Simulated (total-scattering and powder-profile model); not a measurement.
# Thermal motion in the pair distribution function of CsFeCl₃

CsFeCl₃ (space group P6₃/mmc, No. 194), a = 7.246 Å and c = 6.040 Å. G(r) was computed for X-rays from the same positions with three strengths of thermal motion, and cut at Q = 24 Å⁻¹.

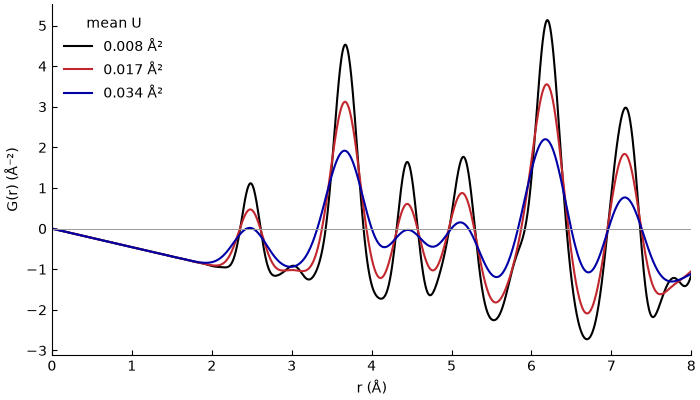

The highest peak shown, at 6.20 Å, sinks from 5.1 to 2.2 Å⁻² as the mean square displacement of the atoms (along one direction) goes from 0.008 to 0.034 Å². A pair's distance spreads by the displacements of both atoms, so its peak has the variance Uᵢ + Uⱼ; the number of pairs, and with it the area, stays. The model lets near neighbours move partly together, which keeps the first peaks sharper than the far ones.
